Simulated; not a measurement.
# Phonon branches of SnSe₂

SnSe₂ in the trigonal space group P3̄m1, with a = 3.818 Å and c = 6.156 Å. The phonons were computed with PBEsol from force constants that density-functional perturbation theory gave on 4 × 4 × 2 wavevectors, at the computed lattice constants. The density of states beside it is slightly smoothed.

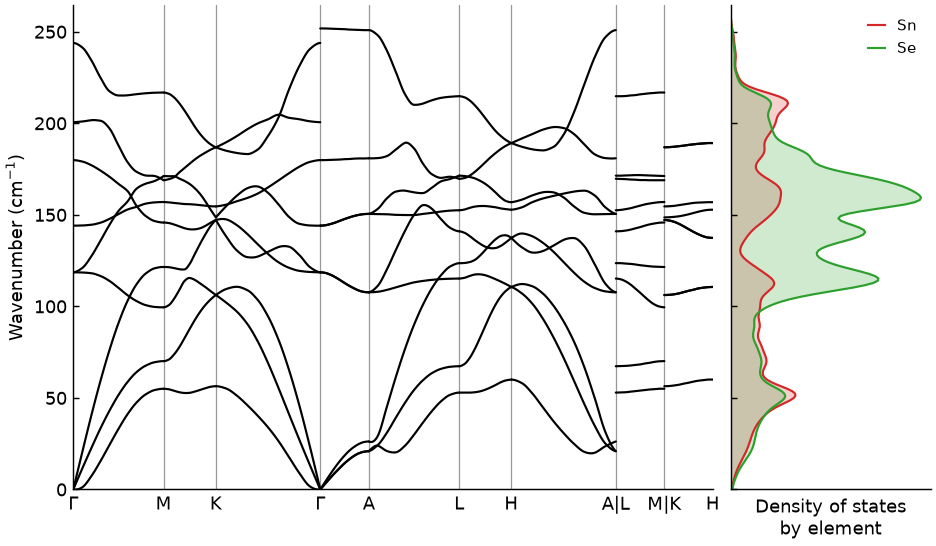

Nine branches are drawn, three for each of the three atoms of the primitive cell. On the lines shown the spectrum ends at 252 cm⁻¹, at Γ. Half of the modes lie below 140 cm⁻¹, and the density of states is highest near 159 cm⁻¹. Along Γ–A, for example, the two lowest branches coincide: they are the transverse acoustic pair, which reaches 20.9 cm⁻¹ at A. The LO–TO splitting is included. It puts the highest mode at Γ, approached from A, at 252 cm⁻¹; without it all modes there would lie at 244 cm⁻¹ or below. The splitting depends on the direction from which Γ is reached, so some branches jump there.

Its layers are held together partly by dispersion forces, which PBEsol leaves out, so spacings and soft modes between them are uncertain.

Cost of the run (DFPT phonons, PBEsol, SnSe2, 3 atoms, k-mesh 12×12×6, cutoff 420 eV, q-mesh 4×4×2): 21 s of wall time on 1 × NVIDIA GB200 with 16 threads of Arm Neoverse V2, shared host.
